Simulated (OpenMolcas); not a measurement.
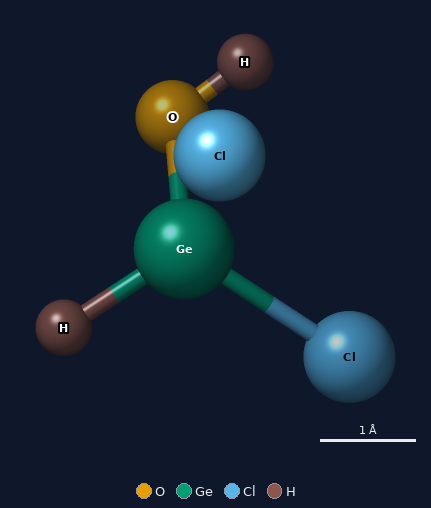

**Figure 1.** The structure (ball-and-stick view, seen at an oblique angle). Sticks mark near contacts.

Single-point calculation, with input and output: GeH$_{2}$Cl$_{2}$O

- system: GeH$_{2}$Cl$_{2}$O
- method: M06-L/cc-pVDZ, RKS (OpenMolcas 26.06)

A bond length was changed on purpose from its optimised value.

**Input file**
```
* Cl2GeH2O Kohn-Sham DFT

&GATEWAY
 BasLib=$CurrDir
 Coord
 6
 angstrom
 O       -1.167923       1.647890      -0.635599
 Ge      -1.072323       0.208090       0.357501
 Cl       1.948500      -0.862600       0.421700
 Cl      -2.259323      -1.343710      -0.508799
 H       -0.880523       1.508890      -1.542399
 H       -1.560923       0.561790       1.754301
 Basis=cc-pVDZ
 Group=NoSym

&SEWARD
 GridInput
 Grid=UltraFine
 End of Grid

&SCF
 KSDFT=M06L
 Thresholds=1e-10 1e-07 1e-07 1e-05
 PrOrbitals=0
```

Machine: 1 thread of AMD EPYC (Zen 3), 128 GiB of memory available, shared host.

Launched with:
```bash
export MOLCAS_MEM=1860
pymolcas calc.input > calc.log
```

**Log**
```
--- Start Module: gateway ---

                                              &GATEWAY

                       available to each process: 1.9 GB of memory, 1 thread

 Basis Set     1 Label: O.CC-PVDZ
 Basis set is read from library:.
 basistype.tbl is not found

 Basis Set     2 Label: GE.CC-PVDZ
 Basis set is read from library:.
 basistype.tbl is not found

 Basis Set     3 Label: CL.CC-PVDZ
 Basis set is read from library:.
 basistype.tbl is not found

 Basis Set     4 Label: H.CC-PVDZ
 Basis set is read from library:.
 basistype.tbl is not found

++    Symmetry information:
      ---------------------

                    Character Table for C1

                             E
                    a        1  x, y, xy, Rz, z, xz, Ry, yz, Rx, I
--

++    Basis set information:
      ----------------------

      Basis set label: O.CC-PVDZ.........

      Electronic valence basis set:
      ------------------
      Associated Effective Charge   8.000000 au
      Associated Actual Charge      8.000000 au
      Nuclear Model: Point charge

      Shell  nPrim  nBasis  Cartesian Spherical Contaminant
         s       9       3        X
         p       4       2        X
         d       1       1                 X

      Basis set label: GE.CC-PVDZ.........

      Electronic valence basis set:
      ------------------
      Associated Effective Charge  32.000000 au
      Associated Actual Charge     32.000000 au
      Nuclear Model: Point charge

      Shell  nPrim  nBasis  Cartesian Spherical Contaminant
         s      14       5        X
         p      11       4        X
         d       6       2                 X

      Basis set label: CL.CC-PVDZ.........

      Electronic valence basis set:
      ------------------
      Associated Effective Charge  17.000000 au
      Associated Actual Charge     17.000000 au
      Nuclear Model: Point charge

      Shell  nPrim  nBasis  Cartesian Spherical Contaminant
         s      12       4        X
         p       8       3        X
         d       1       1                 X

      Basis set label: H.CC-PVDZ.........

      Electronic valence basis set:
      ------------------
      Associated Effective Charge   1.000000 au
      Associated Actual Charge      1.000000 au
      Nuclear Model: Point charge

      Shell  nPrim  nBasis  Cartesian Spherical Contaminant
         s       4       2        X
         p       1       1        X
--

++    Molecular structure info:
      -------------------------

                    ************************************************
                    **** Cartesian Coordinates / bohr, angstrom ****
                    ************************************************

     Center  Label                x              y              z                     x              y              z
        1      O1              -2.207055       3.114061      -1.201108             -1.167923       1.647890      -0.635599
        2      GE2             -2.026397       0.393233       0.675579             -1.072323       0.208090       0.357501
        3      CL3              3.682131      -1.630078       0.796898              1.948500      -0.862600       0.421700
        4      CL4             -4.269502      -2.539244      -0.961491             -2.259323      -1.343710      -0.508799
        5      H5              -1.663947       2.851389      -2.914712             -0.880523       1.508890      -1.542399
        6      H6              -2.949717       1.061629       3.315148             -1.560923       0.561790       1.754301

                    ***************************************
                    *    InterNuclear Distances / bohr    *
                    ***************************************

               1 O1            2 GE2           3 CL3           4 CL4           5 H5            6 H6
    1 O1       0.000000
    2 GE2      3.310211        0.000000
    3 CL3      7.821853        6.057706        0.000000
    4 CL4      6.022538        4.038680        8.194326        0.000000
    5 H5       1.816700        4.366244        7.901908        6.297849        0.000000
    6 H6       5.016034        2.875170        7.587377        5.744368        6.608147        0.000000

                    *******************************************
                    *    InterNuclear Distances / angstrom    *
                    *******************************************

               1 O1            2 GE2           3 CL3           4 CL4           5 H5            6 H6
    1 O1       0.000000
    2 GE2      1.751688        0.000000
    3 CL3      4.139146        3.205600        0.000000
    4 CL4      3.186990        2.137178        4.336251        0.000000
    5 H5       0.961356        2.310517        4.181509        3.332678        0.000000
    6 H6       2.654371        1.521474        4.015067        3.039789        3.496881        0.000000
--

            Nuclear Potential Energy            411.73347460 au

--- Stop Module: gateway /rc=_RC_ALL_IS_WELL_ ---

--- Start Module: seward ---

                                              &SEWARD

                       available to each process: 1.9 GB of memory, 1 thread

               SEWARD will generate:
                  Multipole Moment integrals up to order  2
                  Kinetic Energy integrals
                  Nuclear Attraction integrals (point charge)
                  One-Electron Hamiltonian integrals
                  Velocity integrals
                  Orbital angular momentum around ( -1.2991  -0.3891   0.1568 )
                  Velocity quadrupole around ( -1.2991  -0.3891   0.1568 )
                  Two-Electron Repulsion integrals

                   Integrals are discarded if absolute value <: 1.00E-14
                   Integral cutoff threshold is set to       <: 1.00E-16

            Nuclear Potential Energy            411.73347460 au

      Basis set specifications :
      Symmetry species         a
      Basis functions           87

--- Stop Module: seward /rc=_RC_ALL_IS_WELL_ ---
--- Module seward spent 3 seconds ---

--- Start Module: scf ---

                                                &SCF

                       available to each process: 1.9 GB of memory, 1 thread

 ###############################################################################
 ###     Minimized-density-differences option turned off!                    ###
 ###############################################################################
++    Input section:
      --------------

      Header of the integral files:

      Cartesian coordinates in angstrom:
      -----------------------------------------------------
      No.  Label        X            Y            Z
      -----------------------------------------------------
       1   O1        -1.16792300   1.64789000  -0.63559900
       2   GE2       -1.07232300   0.20809000   0.35750100
       3   CL3        1.94850000  -0.86260000   0.42170000
       4   CL4       -2.25932300  -1.34371000  -0.50879900
       5   H5        -0.88052300   1.50889000  -1.54239900
       6   H6        -1.56092300   0.56179000   1.75430100
      -----------------------------------------------------
      Nuclear repulsion energy =  411.73347460
--

++    Orbital specifications:
      -----------------------

      Symmetry species               1
                                     a
      Frozen orbitals                0
      Occupied orbitals             38
      Secondary orbitals            49
      Deleted orbitals               0
      Total number of orbitals      87
      Number of basis functions     87
--

      Molecular charge                           0.000

      Numerical integration parameters
      --------------------------------
      Radial quadrature type:                         MHL
      Size of radial grid:                            99
      Lebedev angular grid:                           41
      Angular grid pruned with the crowding factor:  1.00E+10
                                 and fading factor:  1.00E+01
      Screening threshold for integral computation:   1.00E-11
      Radial quadrature accuracy:                     1.00E-25
      Maximum batch size:                             128
      AO values are stored on disk
      The same grid will be used for all iterations.

      DFT functional specifications
      -----------------------------
      Using Libxc version: 6.2.2
      Please cite the following reference:
      S. Lehtola, C. Steigemann, M. J.T. Oliveira, and M. A.L. Marques.,  SoftwareX 7, 1–5 (2018) doi:10.1016/j.softx.2017.11.002

      * Minnesota M06-L exchange functional
      * Minnesota M06-L correlation functional
        - Y. Zhao and D. G. Truhlar.,  Theor. Chem. Acc. 120, 215 (2008) doi:10.1007/s00214-007-0310-x

++    Optimization specifications:
      ----------------------------

      SCF Algorithm: Conventional
      D(i)-D(i-1) density differences are used
      Number of density matrices in core                 5
      Maximum number of NDDO SCF iterations            400
      Maximum number of HF SCF iterations              400
      Threshold for SCF energy change             1.00E-10
      Threshold for density matrix                1.00E-07
      Threshold for Fock matrix                   1.00E-07
      Threshold for linear dependence             1.00E-09
      Threshold at which DIIS is turned on        1.50E-01
      Maximum depth in the DIIS procedure                5
      Maximum depth in the BFGS Hessian update          30
      Threshold at which QNR/C2DIIS is turned on  7.50E-02
      Threshold for Norm(delta) (QNR/C2DIIS)      1.00E-05
      All orbitals punched on: SCFORB
--

      Input vectors read from INPORB
      Orbital file label: *Guess orbitals

++ Convergence information
                                   M06L       iterations: Energy and convergence statistics

Iter     Tot. M06L       One-elec.       Two-elec.     Energy      Max Dij or  Max Fij      DNorm      TNorm      AccCon     Time
         Energy          Energy          Energy        Change      Delta Norm                                                in Sec.

 The total and one-electron energies are shifted by a value of      3000. a.u.

   1   -73.362221102 -2225.065069197  1739.969373495   0.00E+00    7.70E-01*   2.08E-01*    1.22E+01   3.76E+02   None         2.
   2   -69.284107511 -2260.990988743  1779.973406632   4.08E+00*   4.90E-01*   8.09E-02*    1.30E+01   3.82E+02   EDIIS        2.
   3   -73.344361130 -2240.907778858  1755.829943128  -4.06E+00*   7.63E-01*   8.23E-02*    6.04E+00   3.78E+02   EDIIS        2.
   4   -73.364899151 -2239.042304958  1753.943931207  -2.05E-02*   4.57E-01*   7.53E-02*    3.46E+00   3.78E+02   EDIIS        2.
   5   -73.683646615 -2231.753643901  1746.336522686  -3.19E-01*   5.56E-01*   3.09E-02*    2.35E+00   3.77E+02   EDIIS        2.
   6   -73.636139178 -2236.239071544  1750.869457766   4.75E-02*   1.66E-01*   1.99E-02*    2.27E+00   3.78E+02   EDIIS        2.
   7   -73.753623887 -2234.605103642  1749.118005155  -1.17E-01*   3.07E-01*   1.90E-02*    7.96E-01   3.77E+02   EDIIS        2.
   8   -73.710504333 -2233.127318360  1747.683339428   4.31E-02*   2.23E-01*   1.30E-02*    1.17E+00   3.77E+02   EDIIS        2.
   9   -73.754559247 -2233.020890340  1747.532856494  -4.41E-02*   1.35E-01*   1.21E-02*    6.43E-01   3.77E+02   EDIIS        2.
  10   -73.757594368 -2234.313210932  1748.822141964  -3.04E-03*   2.49E-01*   1.32E-02*    5.29E-01   3.77E+02   c2DIIS       2.
  11   -73.743209826 -2234.867077672  1749.390393246   1.44E-02*   7.27E-02*   9.84E-03*    8.11E-01   3.77E+02   c2DIIS       2.
  12   -73.763500611 -2234.190234713  1748.693259502  -2.03E-02*   1.65E-01*   1.60E-02*    2.04E-01   3.77E+02   QNRc2DIIS    2.
  13   -73.748489105 -2233.006263700  1747.524299994   1.50E-02*   1.14E-01*   4.71E-02*    8.45E-01   3.77E+02   QNRc2DIIS    2.
  14   -73.764677642 -2233.759005841  1748.260853599  -1.62E-02*   1.67E-02*   4.29E-03*    5.95E-01   3.77E+02   QNRc2DIIS    2.
  15   -73.764826003 -2233.840726926  1748.342426323  -1.48E-04*   5.39E-03*   1.25E-03*    9.81E-02   3.77E+02   QNRc2DIIS    2.
  16   -73.764865322 -2233.873228848  1748.374888926  -3.93E-05*   1.34E-03*   9.00E-04*    3.93E-02   3.77E+02   QNRc2DIIS    2.
  17   -73.764868548 -2233.872000731  1748.373657583  -3.23E-06*   2.61E-03*   7.06E-04*    7.62E-03   3.77E+02   QNRc2DIIS    2.
  18   -73.764871756 -2233.887138166  1748.388791811  -3.21E-06*   3.45E-04*   8.66E-05*    1.81E-02   3.77E+02   QNRc2DIIS    2.
  19   -73.764871903 -2233.887716801  1748.389370298  -1.47E-07*   5.07E-05*   1.02E-05*    2.25E-03   3.77E+02   QNRc2DIIS    2.
  20   -73.764871905 -2233.888765719  1748.390419215  -2.06E-09*   1.95E-05*   5.42E-06*    5.12E-04   3.77E+02   QNRc2DIIS    2.
  21   -73.764871905 -2233.888203564  1748.389857059  -5.92E-10*   4.21E-06    7.58E-07*    1.48E-04   3.77E+02   QNRc2DIIS    2.
  22   -73.764871906 -2233.888313374  1748.389966869  -1.91E-11    8.50E-07    2.97E-07*    2.91E-05   3.77E+02   QNRc2DIIS    2.
  23   -73.764871906 -2233.888293240  1748.389946735  -4.09E-12    2.05E-07    9.02E-08     6.24E-06   3.77E+02   QNRc2DIIS    2.

       Convergence after  23 Iterations
--

 *****************************************************************************************************************************
 *                                             SCF/KS-DFT Program, Final results                                             *
 *                                                       Final Results                                                       *
 *****************************************************************************************************************************

::    Total KS-DFT energy                           -3073.7648719055
      One-electron energy                           -5233.8882932402
      Two-electron energy                            1748.3899467349
      Nuclear repulsion energy                        411.7334745997
      Kinetic energy (interpolated)                  3068.4574376773
      Virial theorem                                    1.0017296750
      Total spin, S(S+1)                                0.0000000000
      Total spin, S                                     0.0000000000
      Max non-diagonal density matrix element           0.0000001155
      Max non-diagonal Fock matrix element              0.0000000315

      No orbitals printed

++    Molecular charges:
      ------------------

      Mulliken charges per centre
      ---------------------------

                O1      GE2     CL3     CL4     H5      H6
      Total    8.3902 31.1872 17.4386 17.2191  0.7845  0.9803

      N-E     -0.3902  0.8128 -0.4386 -0.2191  0.2155  0.0197

      Total electronic charge=   76.000000

      Total            charge=   -0.000000
--

++    Molecular properties:
      ---------------------

      Charge (e):
                      =   -0.0000
      Dipole Moment (debye):
      Origin of the operator (angstrom)=   -0.6875   -0.2059    0.0830
                   X= -4.6871E+00               Y=  2.2991E+00               Z= -4.6401E-01           Total=  5.2412E+00
      Quadrupole Moment (debye*angstrom):
      Origin of the operator (angstrom)=   -0.6875   -0.2059    0.0830
                  XX= -6.0783E+01              XY=  2.8826E+00              XZ= -2.9715E+00              YY= -5.0758E+01
                  YZ= -9.7009E-01              ZZ= -4.3272E+01
      In traceless form (debye*angstrom)
                  XX= -1.3768E+01              XY=  4.3239E+00              XZ= -4.4572E+00              YY=  1.2693E+00
                  YZ= -1.4551E+00              ZZ=  1.2499E+01
--

--- Stop Module: scf /rc=_RC_ALL_IS_WELL_ ---
--- Module scf spent 45 seconds ---

.##################.
.# Happy landing! #.
.##################.

    Timing: Wall=49.45 User=43.70 System=5.68
```

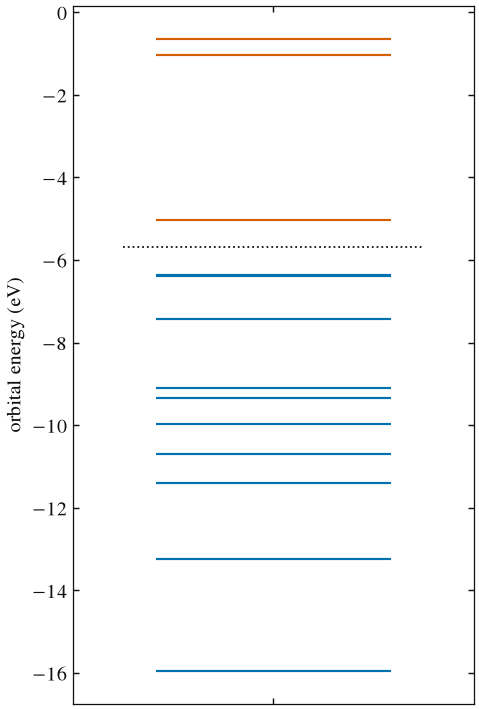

**Figure 2.** Orbital energies near the frontier; the dotted line parts filled from empty levels, and levels within 0.02 eV of each other stand side by side. Highest filled −6.37 eV, lowest empty −5.02 eV, 1.35 eV apart.

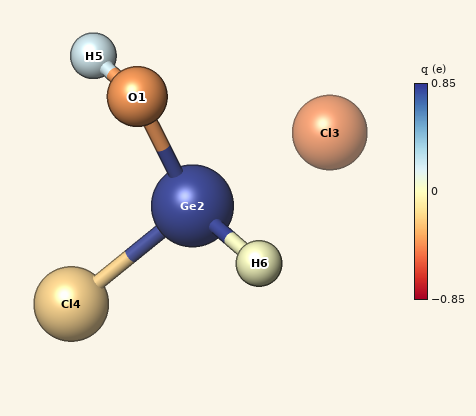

**Figure 3.** Mulliken charges, as the colour of each atom (ball-and-stick view, seen at a tilt; atoms are numbered from 1 in the order of the input). By element: O −0.39, Ge +0.81, Cl −0.44 to −0.22 and H +0.02 to +0.22 e.

**Summary**

```json
{"quantity": "outcome", "value": "converged"}
{"quantity": "total energy", "value": "−3073.764872 hartree"}
{"quantity": "basis functions", "value": "87"}
{"quantity": "HOMO", "value": "−6.37 eV"}
{"quantity": "LUMO", "value": "−5.02 eV"}
{"quantity": "dipole moment", "value": "5.24 debye"}
{"quantity": "wall time", "value": "50 s"}
{"quantity": "peak memory", "value": "0.48 GiB"}
```
